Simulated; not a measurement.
# V_C-V_C (−2) in a 128-atom cell of C (Fd-3m)

Aim: the structure, spin and electronic states of V_C-V_C in C (Fd-3m) with charge −2. The model is a cell of 128 host atoms with 2 C taken out.

Program: an electronic-structure code. Level of theory: plane-wave PAW DFT, PBEsol; relaxation and single points of a defect supercell at fixed charge in a uniform background. Results are calculated unless marked as measured.

### 1. Set-up

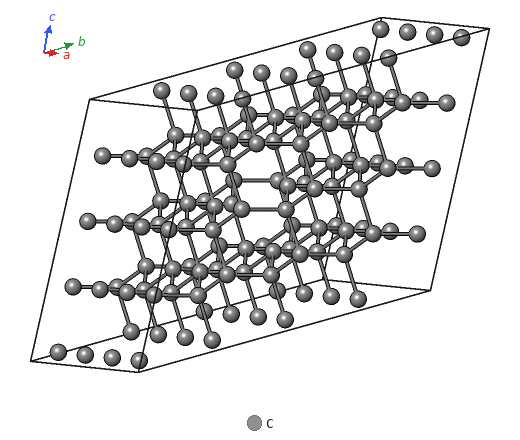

Start, viewed slightly off an axis; carbon grey. Bonds to atoms that aren't drawn are left out.

The cell holds 126 atoms: 126 C. Cell: a = 10.052 Å, b = 10.052 Å, c = 10.052 Å, α = 60.0°, β = 60.0°, γ = 60.0°. It derives from C (space group Fd-3m). Nearest the centre at fractional (0.406, 0.531, 0.531): C53 at 1.94 Å, C84 at 1.94 Å, C83 at 1.94 Å, C54 at 1.94 Å, C77 at 1.94 Å, C60 at 1.94 Å, C55 at 2.63 Å, C76 at 2.63 Å. The cell carries charge −2.

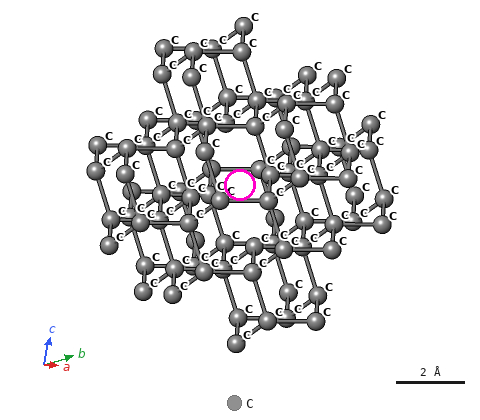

The atoms within 5 Å of the centre. A ring marks the centre wherever it is empty.

Known beforehand: the electronic dielectric constant, 5.87, and the static one, 5.87, from a response run on this crystal (DFPT, PBEsol) at that run's own cell.

The cell's shortest repeat is 10.1 Å.

### 2. Geometry, PBEsol

Random displacements of about 0.05 Å break the site symmetry at the start, so that the relaxation can reach a distorted minimum if there is one. Forces are taken at one point at (¼, ¼, ¼). The cell holds 2 electrons more than the neutral one, with a uniform background that keeps it neutral on the whole.

Contents of qm2.relax/input.yaml:

```yaml
crystal:
  lattice:
    - [0.0, 7.10752372, 7.10752372]
    - [7.10752372, 0.0, 7.10752372]
    - [7.10752372, 7.10752372, 0.0]
  atoms:
    - { symbol: C, position: [0.0, 0.0, 0.0] }
    - { symbol: C, position: [0.0625, 0.0625, 0.0625] }
[... 13 atom lines left out ...]
    - { symbol: C, position: [0.0625, 0.3125, 0.8125] }
[... 5 atom lines left out ...]
    - { symbol: C, position: [0.0625, 0.5625, 0.5625] }
    - { symbol: C, position: [0.0, 0.5, 0.75] }
    - { symbol: C, position: [0.0625, 0.5625, 0.8125] }
[... 4 atom lines left out ...]
    - { symbol: C, position: [0.0, 0.75, 0.5] }
    - { symbol: C, position: [0.0625, 0.8125, 0.5625] }
    - { symbol: C, position: [0.0, 0.75, 0.75] }
[... 3 atom lines left out ...]
    - { symbol: C, position: [0.25, 0.0, 0.25] }
[... 1 atom line left out ...]
    - { symbol: C, position: [0.25, 0.0, 0.5] }
[... 3 atom lines left out ...]
    - { symbol: C, position: [0.25, 0.25, 0.0] }
[... 4 atom lines left out ...]
    - { symbol: C, position: [0.3125, 0.3125, 0.5625] }
    - { symbol: C, position: [0.25, 0.25, 0.75] }
    - { symbol: C, position: [0.3125, 0.3125, 0.8125] }
    - { symbol: C, position: [0.25, 0.5, 0.0] }
[... 1 atom line left out ...]
    - { symbol: C, position: [0.25, 0.5, 0.25] }
    - { symbol: C, position: [0.3125, 0.5625, 0.3125] }
    - { symbol: C, position: [0.25, 0.5, 0.5] }
    - { symbol: C, position: [0.25, 0.5, 0.75] }
    - { symbol: C, position: [0.3125, 0.5625, 0.8125] }
[... 2 atom lines left out ...]
    - { symbol: C, position: [0.25, 0.75, 0.25] }
    - { symbol: C, position: [0.3125, 0.8125, 0.3125] }
    - { symbol: C, position: [0.25, 0.75, 0.5] }
    - { symbol: C, position: [0.3125, 0.8125, 0.5625] }
    - { symbol: C, position: [0.25, 0.75, 0.75] }
[... 12 atom lines left out ...]
    - { symbol: C, position: [0.5625, 0.3125, 0.3125] }
    - { symbol: C, position: [0.5, 0.25, 0.5] }
    - { symbol: C, position: [0.5625, 0.3125, 0.5625] }
    - { symbol: C, position: [0.5, 0.25, 0.75] }
    - { symbol: C, position: [0.5625, 0.3125, 0.8125] }
[... 2 atom lines left out ...]
    - { symbol: C, position: [0.5, 0.5, 0.25] }
    - { symbol: C, position: [0.5625, 0.5625, 0.3125] }
    - { symbol: C, position: [0.5625, 0.5625, 0.5625] }
    - { symbol: C, position: [0.5, 0.5, 0.75] }
    - { symbol: C, position: [0.5625, 0.5625, 0.8125] }
[... 1 atom line left out ...]
    - { symbol: C, position: [0.5625, 0.8125, 0.0625] }
    - { symbol: C, position: [0.5, 0.75, 0.25] }
    - { symbol: C, position: [0.5625, 0.8125, 0.3125] }
    - { symbol: C, position: [0.5, 0.75, 0.5] }
    - { symbol: C, position: [0.5625, 0.8125, 0.5625] }
[... 13 atom lines left out ...]
    - { symbol: C, position: [0.8125, 0.3125, 0.3125] }
    - { symbol: C, position: [0.75, 0.25, 0.5] }
    - { symbol: C, position: [0.8125, 0.3125, 0.5625] }
[... 4 atom lines left out ...]
    - { symbol: C, position: [0.75, 0.5, 0.25] }
    - { symbol: C, position: [0.8125, 0.5625, 0.3125] }
    - { symbol: C, position: [0.75, 0.5, 0.5] }
[... 10 atom lines left out ...]
    - { symbol: C, position: [0.8125, 0.8125, 0.8125] }
  host:
    repeats: [4, 4, 4]
    atoms:
      - { symbol: C, position: [0.0, 0.0, 0.0] }
      - { symbol: C, position: [0.25, 0.25, 0.25] }
total_charge: -2
basis:
  ecutwfc: 420
  xc_grid: 2
hamiltonian:
  xc: pbesol
  pseudopotentials: { kind: paw, paw: { folder: soft_1 }, xc_functional: pbe }
kpoints:
  mp_grid: { grid: [1, 1, 1], shift: [0.25, 0.25, 0.25] }
scf:
  occupations: { method: fixed }
  max_iter: 80
output:
  forces: true
  charged_corrections:
    epsilon: 5.87
    static_epsilon: 5.87
    defect_position: [0.40625, 0.53125, 0.53125]
relax:
  f_tol: 0.02
  max_steps: 80
  random_displacement: { amplitude: 0.05, seed: 7014 }
checkpoint:
  write: "../qm2.relax.run"
  compress: false
  write_wavefunctions: true
  write_every: 100000
```

Started as:

```console
$ dft run input.yaml --threads 4 --pin off --max-ram 15073MiB --backend cpu --events-out ev --progress --plain --runs-dir out
```

Numbers of over 12 decimals in the logs are rounded to 6 here.

What it wrote:

```text
[... repeated set-up lines and file paths are left out, and long positions are rounded to six places ...]
Engine: dft, aarch64-unknown-linux-gnu
Pseudopotentials: kind: paw
Pseudopotential: C, paw, valence charge 4, recommended cutoff 420 eV (normal), soft_1/C.paw
Functional definition: PBEsol
  exchange = pbesol_x
  correlation = pbesol_c
Crystal: 126 atoms, lattice volume = 718.100 Å³
Basis set: ecut = 420 eV, 14163 PW (Γ), exchange–correlation on 144×144×144 points (8 copies of the dense FFT grid, shifted against one another)
Bands: 379, of which v1, the nominal top of the filled ones, is band 253 counted from 1 (252 counted from 0)
Symmetry: 1 space group operations
k-points: 1
Non-local potential: C, projectors of the file, l = 0: 2, l = 1: 2, l = 2: 1
PAW form: soft (Blöchl's): semilocal exchange-correlation on the pseudo side does not see the compensation charge
PAW frozen core: C, regenerated for the run's functional, and the local potential with it (the file was generated under x = pbe(κ = 0.804, μ = 0.219515), c = pbe(β = 0.066725))
PAW one-centre angular grid: C, 110 points (default); XC on 64 Gauss nodes
Initial density: superposition of atomic densities (chi_scale 0.1, normalization cell)
Initial wavefunctions: pseudopotential atomic-orbital guess
Functional: x = pbesol(κ = 0.804, μ = 0.123457), c = pbesol(β = 0.046)
SCF iter   1: F=—  HF=-31065.783209 eV  |F-HF|=—  |Δ(HF+E_count)|=         —  Δρ=1.37e-1  dr2=9.61e1  ethr=3.10e-3  ⟨swp⟩=5.0  Hψ=1280  notcnv=0  defer=124
preconditioner: auto → Resta (q_TF=auto, 2.574 Å⁻¹)  ε∞=4.3  [insulator: Δε(μ)=0.533 eV  Ē_g=17.073 eV  n_scr=180 (ndim 8)  ℏωp=31.2 eV  f_vac=0.000  ε∞_Penn≈4.3]
SCF iter   2: F=—  HF=-31040.097449 eV  |F-HF|=—  |Δ(HF+E_count)|=    2.57e1  Δρ=7.46e-2  dr2=2.91e1  ethr=3.10e-3  ⟨swp⟩=2.0  Hψ=642  notcnv=0  defer=124
SCF iter   3: F=—  HF=-31030.626169 eV  |F-HF|=—  |Δ(HF+E_count)|=    9.47e0  Δρ=3.03e-2  dr2=1.43e1  ethr=3.10e-3  ⟨swp⟩=3.0  Hψ=516  notcnv=0  defer=124
SCF iter   4: F=—  HF=-31029.181928 eV  |F-HF|=—  |Δ(HF+E_count)|=    1.44e0  Δρ=9.81e-3  dr2=8.94e-1  ethr=2.82e-3  ⟨swp⟩=3.0  Hψ=395  notcnv=0  defer=124
SCF iter   5: F=—  HF=-31029.209841 eV  |F-HF|=—  |Δ(HF+E_count)|=   2.79e-2  Δρ=5.93e-3  dr2=3.27e-1  ethr=1.77e-4  ⟨swp⟩=3.0  Hψ=299  notcnv=0  defer=124
SCF iter   6: F=—  HF=-31029.220112 eV  |F-HF|=—  |Δ(HF+E_count)|=   1.03e-2  Δρ=2.25e-3  dr2=3.11e-2  ethr=6.46e-5  ⟨swp⟩=2.0  Hψ=264  notcnv=0  defer=124
SCF iter   7: F=—  HF=-31029.226656 eV  |F-HF|=—  |Δ(HF+E_count)|=   6.54e-3  Δρ=7.49e-4  dr2=4.04e-3  ethr=6.14e-6  ⟨swp⟩=3.0  Hψ=459  notcnv=0  defer=124
SCF iter   8: F=—  HF=-31029.226760 eV  |F-HF|=—  |Δ(HF+E_count)|=   1.04e-4  Δρ=3.25e-4  dr2=1.25e-3  ethr=7.98e-7  ⟨swp⟩=2.0  Hψ=394  notcnv=0  defer=123
SCF iter   9: F=—  HF=-31029.226708 eV  |F-HF|=—  |Δ(HF+E_count)|=   5.26e-5  Δρ=9.21e-5  dr2=1.12e-4  ethr=2.47e-7  ⟨swp⟩=2.0  Hψ=274  notcnv=0  defer=123
SCF iter  10: F=—  HF=-31029.226719 eV  |F-HF|=—  |Δ(HF+E_count)|=   1.12e-5  Δρ=7.26e-5  dr2=7.87e-5  ethr=2.21e-8  ⟨swp⟩=3.0  Hψ=523  notcnv=0  defer=123
SCF iter  11: F=—  HF=-31029.226715 eV  |F-HF|=—  |Δ(HF+E_count)|=   4.15e-6  Δρ=2.72e-5  dr2=1.03e-5  ethr=1.56e-8  ⟨swp⟩=2.0  Hψ=258  notcnv=0  defer=123
SCF iter  12: F=-31029.226714 eV  HF=-31029.226714 eV  |F-HF|=3.75e-7  |Δ(HF+E_count)|=   5.59e-7  Δρ=5.98e-6  dr2=4.68e-7  ethr=1.98e-9  ⟨swp⟩=4.0  Hψ=675  notcnv=0
SCF 1 converged in 12 iterations: F = -31029.226714 eV  dr2 = 4.68e-7
  greatest PAW one-centre occupation: 0.655 electrons in one spin orbital (limit 2), on the C atom at site 99 (counted from 0), in its partial waves of l = 0
relax step   1: F+E_penalty+E_count = -31029.22671373 eV  Δ(F+E_penalty+E_count) = +0.000e0 eV  max|allowed force component| = 3.687e0 eV/Å  Δτ_max = 0.0000 Å  (12 SCF iters, dr2 threshold 1.00e-5 eV, accepted)
[... the SCF cycles and remarks between the steps are left out from here to the last step ...]
relax step   2: F+E_penalty+E_count = -31035.97091575 eV  Δ(F+E_penalty+E_count) = -6.744e0 eV  max|allowed force component| = 1.859e0 eV/Å  Δτ_max = 0.0819 Å  (7 SCF iters, dr2 threshold 1.00e-4 eV, accepted)
relax step   3: F+E_penalty+E_count = -31037.68329037 eV  Δ(F+E_penalty+E_count) = -1.712e0 eV  max|allowed force component| = 1.650e-1 eV/Å  Δτ_max = 0.0448 Å  (7 SCF iters, dr2 threshold 1.00e-4 eV, accepted)
relax step   4: F+E_penalty+E_count = -31037.68959558 eV  Δ(F+E_penalty+E_count) = -6.305e-3 eV  max|allowed force component| = 8.480e-2 eV/Å  Δτ_max = 0.0130 Å  (7 SCF iters, dr2 threshold 1.70e-6 eV, accepted)
relax step   5: F+E_penalty+E_count = -31037.69130200 eV  Δ(F+E_penalty+E_count) = -1.706e-3 eV  max|allowed force component| = 1.404e-2 eV/Å  Δτ_max = 0.0059 Å  (7 SCF iters, dr2 threshold 4.49e-7 eV, accepted)
iter 1 solved again at ethr=1.25e-11 eV; its pass at ethr=3.10e-3 eV (dr2=6.31e-8 eV) is discarded
SCF iter   1: F=—  HF=-31037.691295 eV  |F-HF|=—  |Δ(HF+E_count)|=         —  Δρ=2.18e-6  dr2=6.31e-8  ethr=1.25e-11  ⟨swp⟩=1.0  Hψ=849  notcnv=0  defer=118
SCF iter   2: F=—  HF=-31037.691302 eV  |F-HF|=—  |Δ(HF+E_count)|=   7.41e-6  Δρ=3.18e-6  dr2=1.45e-7  ethr=1.25e-11  ⟨swp⟩=3.0  Hψ=822  notcnv=0
SCF iter   3: F=-31037.691302 eV  HF=-31037.691302 eV  |F-HF|=3.88e-8  |Δ(HF+E_count)|=   5.37e-9  Δρ=1.74e-6  dr2=4.92e-8  ethr=1.25e-11  ⟨swp⟩=2.0  Hψ=825  notcnv=0
SCF 6 converged in 3 iterations: F = -31037.691302 eV  dr2 = 4.92e-8
relax step   6: F+E_penalty+E_count = -31037.69130200 eV  Δ(F+E_penalty+E_count) = +1.965e-10 eV  max|allowed force component| = 1.404e-2 eV/Å  Δτ_max = 0.0000 Å  (3 SCF iters, accepted)
NSCF: frozen V_eff on 1 k-points
the band table was solved once a step of the walk had ended and its energy, with any forces and stress, was formed, with the checks that follow a solve (1848 applications of the Hamiltonian). They found nothing against the state; [...]
SCF converged after 3 iterations
Free energy (F): -31037.691302 eV
Harris-Foulkes:  -31037.691302 eV  (|F-HF|=3.88e-8)
Internal energy: -31037.691302 eV  (E = F + TS)
E sigma→0 (E₀):  -31037.691302 eV
Fermi energy:    15.071197 eV
--- Per-component energies (eV) ---
  E_band       = 2131.383767
  E_kinetic    = 11385.460424
  E_local      = -7466.407803  (includes V_loc(G=0)·N_el)
  E_nonlocal   = 2903.573771
  E_hartree    = 1864.238758
  E_xc         = -5997.540020
  E_vxc        = -7431.388533  (∫ρ·V_xc dr)
  E_paw        = -12109.516383  (= ΣΔE_a)
  E_vpaw       = -988.335727  (= ΣTr[D̂ρ^β])
  E_aug_tail   = 0.002568  (compensation charges beyond the density's cutoff)
  E_ewald      = -21620.161277
  E_core_change = 2.658661  (= ΣΔE_core)
  E_smearing   = -0.000000  (= −TS)
  E_closure    = -0.000000  (closes the sum)
  E_deformation_potential = -42.935032  (in the stress; not in F)
  Σ components = -31037.691302   (vs F -31037.691302, Δ=0.00e0)
--- Forces (eV/Å), atoms counted from 1 ---
  atom   1  C     -0.00328910     0.00149300    -0.00096959
  atom   2  C     -0.00080685     0.00268859     0.00223209
  [... 50 atoms left out ...]
  atom  53  C     -0.00070050     0.00223448     0.00037911
  atom  54  C     -0.00133530    -0.00609637     0.00260737
  [... 4 atoms left out ...]
  atom  59  C      0.00015743     0.00793432    -0.01166291
  atom  60  C      0.00507512    -0.00112274    -0.00647483
  atom  61  C     -0.00403325    -0.00616572    -0.01404241
  [... 15 atoms left out ...]
  atom  77  C     -0.00338444    -0.00246103     0.00199545
  [... 5 atoms left out ...]
  atom  83  C      0.00473180     0.00503791     0.00047421
  atom  84  C     -0.00782063     0.00424776     0.00226578
  atom  85  C     -0.00834297    -0.00562405     0.00303752
  [... 5 atoms left out ...]
  atom  91  C     -0.00743294     0.00294044    -0.00319310
  [... 35 atoms left out ...]
  max |Σ_I F_I| component: 1.68e-5 eV/Å
--- Charged-cell corrections in eV (Makov–Payne, q = -2.000 e, ε = 5.870) ---
  F (periodic)     = -31037.691302  (uncorrected; the corrections below are reported, never added to it)
  E_corr1          = +1.582420  (monopole, q²α_M/2εL)
  F Makov-Payne    = -31036.108882  (F + E_corr1; no measured alignment; for a localised charge, not one spread in a band: unchecked)
  no potential alignment in this run, which stands beside a crystal: run the host's input off dft write-host-input, and read the two finished runs by dft place-levels (neither reads a slab, a wire or a sheet, whose cell leaves a vacuum)
--- Band table (eV) ---
  k-point 0: bands = ["-8.3930", "-7.5234", "-6.9960", "-6.9767", [... 371 left out ...] "23.9671", "24.0100", "24.0447", "24.1066"]
--- Relaxed structure (6 steps of the walk, 6 accepted, 0 SCFs on fresh bases) ---
  F+E_penalty+E_count = -31037.69130200 eV   max|allowed force component| = 1.404e-2 eV/Å
  atoms:
    - { symbol: C, position: [-4.477111025640143e-6, -0.000329, 0.000214] }
    - { symbol: C, position: [0.062580, 0.062254, 0.062799] }
    [... 50 atoms left out ...]
    - { symbol: C, position: [0.248704, 0.496361, 0.496893] }
    - { symbol: C, position: [0.247926, 0.495813, 0.759583] }
    [... 4 atoms left out ...]
    - { symbol: C, position: [0.312726, 0.811017, 0.314295] }
    - { symbol: C, position: [0.247951, 0.758990, 0.496364] }
    - { symbol: C, position: [0.312680, 0.810761, 0.562087] }
    [... 15 atoms left out ...]
    - { symbol: C, position: [0.564512, 0.302911, 0.566661] }
    [... 5 atoms left out ...]
    - { symbol: C, position: [0.564516, 0.566095, 0.303440] }
    - { symbol: C, position: [0.563701, 0.565573, 0.566132] }
    - { symbol: C, position: [0.499489, 0.500226, 0.748151] }
    [... 5 atoms left out ...]
    - { symbol: C, position: [0.499484, 0.747585, 0.500791] }
    [... 35 atoms left out ...]
```

Elapsed: 94 s, on 4 threads of Arm Neoverse V2, shared host; peak memory 1.8 GiB.

Relaxation path:

```tsv
step	energy less that of the first step (eV)	largest force component (eV/Å)
1	0.0000	3.6866
2	-6.7442	1.8591
3	-8.4566	0.1650
4	-8.4629	0.0848
5	-8.4646	0.0140
6	-8.4646	0.0140
```

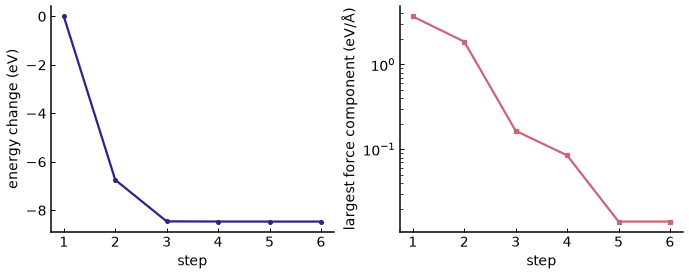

Energy and largest force along the relaxation.

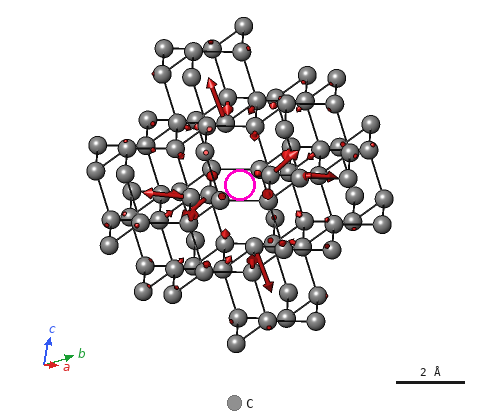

Displacements in the relaxation from the typed sites near the centre, exaggerated, the mean shift taken out; the longest in the cell stands for 0.08 Å. A ring marks the centre wherever it is empty.

The atoms that moved most (Å, from the sites as typed, ahead of the random displacement, the mean shift of all atoms taken out):

```tsv
atom	dx	dy	dz	length
C83	-0.039	-0.052	0.042	0.077
C54	0.039	0.052	-0.042	0.077
C77	-0.038	0.042	-0.052	0.077
C60	0.038	-0.042	0.052	0.077
C53	-0.048	-0.033	-0.033	0.067
C84	0.048	0.033	0.033	0.067
C30	-0.024	0.022	0.014	0.036
C24	-0.024	0.014	0.023	0.036
```

The largest force component ends at 0.0140 eV/Å, within the tolerance of 0.02 eV/Å. The energy fell by 8.46 eV, counted from the randomly displaced start.

Neighbours of the ideal centre at the end:

```tsv
atom	distance (Å)
C84	1.992
C53	1.993
C60	2.002
C83	2.002
C77	2.006
C54	2.006
C91	2.605
C52	2.606
C85	2.608
C46	2.609
C61	2.610
C82	2.610
C89	2.611
C59	2.612
C55	2.612
C76	2.613
```

[end of part 1 of 2]

[Logs are printed without paths, hosts, clocks, repeated set-up lines and the standing remarks that a program may print on its own settings, such as how far it seeks lower states.]

[Hosts, paths, dates, database ids (printed as entryN), source tags and the programs' standing remarks are cut or masked in the printed files.]

[A defect's name tells the site on which it was built; relaxed atoms can leave that site.]

[For some hosts the program warned that the k-mesh of the response run may be too coarse for force constants and the static dielectric constant; such warnings are not shown here.]
